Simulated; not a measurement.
# Single-point calculation, with input and output: CHOSe

System: CHOSe, multiplicity 2.
Method: UKS B3LYP-D4/def2-TZVPP.

The geometry comes from this level: PBE0-D4/def2-TZVP.

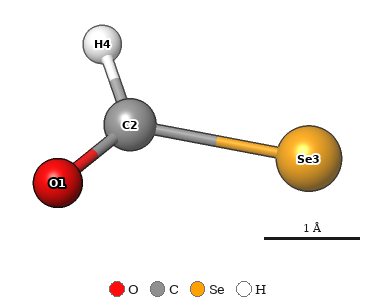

Fig. 1: The structure as given in the input (ball-and-stick view, seen at an oblique angle; atoms are numbered from 1 in the order of the input). Bond lengths as drawn: C–H 1.11 Å, C–O 1.19 Å and C–Se 1.92 Å.

## Input file
```yaml
crystal:
  periodic: [false, false, false]
  atoms:
    - {symbol: O, position_ang: [-1.173399, -0.389181, 0.486209]}
    - {symbol: C, position_ang: [-0.200085, 0.035410, -0.053651]}
    - {symbol: Se, position_ang: [1.595149, -0.342566, 0.508534]}
    - {symbol: H, position_ang: [-0.221665, 0.696339, -0.941092]}
basis:
  gaussian: {orbitals: def2-TZVPP}
magnetization: {spin_polarized: true, initial_magnetization: 1}
hamiltonian: {xc: {name: B3LYP}, dispersion: d4}
```

Machine: 2 threads of Arm Neoverse V2, 23 GiB of memory available, shared host.

Launched with:
```bash
dft run in.yaml --threads 2 --pin off --events-out ev --progress --plain --max-ram 4352MiB
```

## What the program printed
```
Functional definition: B3LYP
  name "B3LYP"
  cite "Stephens, Devlin, Chabalowski & Frisch, J. Phys. Chem. 98, 11623 (1994) doi:10.1021/j100096a001"
  cite "Becke, Phys. Rev. A 38, 3098 (1988) doi:10.1103/PhysRevA.38.3098"
  cite "Lee, Yang & Parr, Phys. Rev. B 37, 785 (1988) doi:10.1103/PhysRevB.37.785"
  cite "Vosko, Wilk & Nusair, Can. J. Phys. 58, 1200 (1980) doi:10.1139/p80-159"
  parameter a0 = 0.2
  parameter ax = 0.72
  parameter ac = 0.81
  exchange = (1 - a0 - ax)*slater_x + ax*b88_x + a0*exact_x
  correlation = (1 - ac)*vwn_rpa_c + ac*lyp_c
799 factors; their error is unknown
mean field evaluation 1: about -68442.1672 eV, gradient 4.5e1 eV
mean field evaluation 2: about -68369.8248 eV, gradient 1.2e2 eV
mean field evaluation 4: about -68449.4972 eV, gradient 1.6e1 eV
mean field evaluation 8: about -68450.5681 eV, gradient 1.8e-1 eV
mean field evaluation 16: about -68450.9050 eV, gradient 3.4e-3 eV
mean field evaluation 32: about -68450.8051 eV, gradient 4.9e-1 eV
mean field -68450.90501394 eV, -2515.5243615723 hartree, gradient 1.6e-5 eV, S^2 0.753414; 4 other end points of the search recorded, 0 dependent functions left out
reference -68450.90521141 eV, -2515.5243688293 hartree; 25, 24 occupied and 99, 100 virtual orbitals, 799 factors
Total energy: -68451.01304880 eV, -2515.5283317805 hartree
```

## Key numbers

| quantity | value |
| --- | --- |
| outcome | converged |
| total energy | −68451.0130 eV |
| mean-field energy | −68450.9052 eV |
| dispersion energy | −0.1078 eV |
| ⟨S²⟩ | 0.753 |
| SCF solution under orbital rotations | stable |
| wall time | 5.5 s (CPU time 10 s) |
| peak memory | 0.28 GiB |
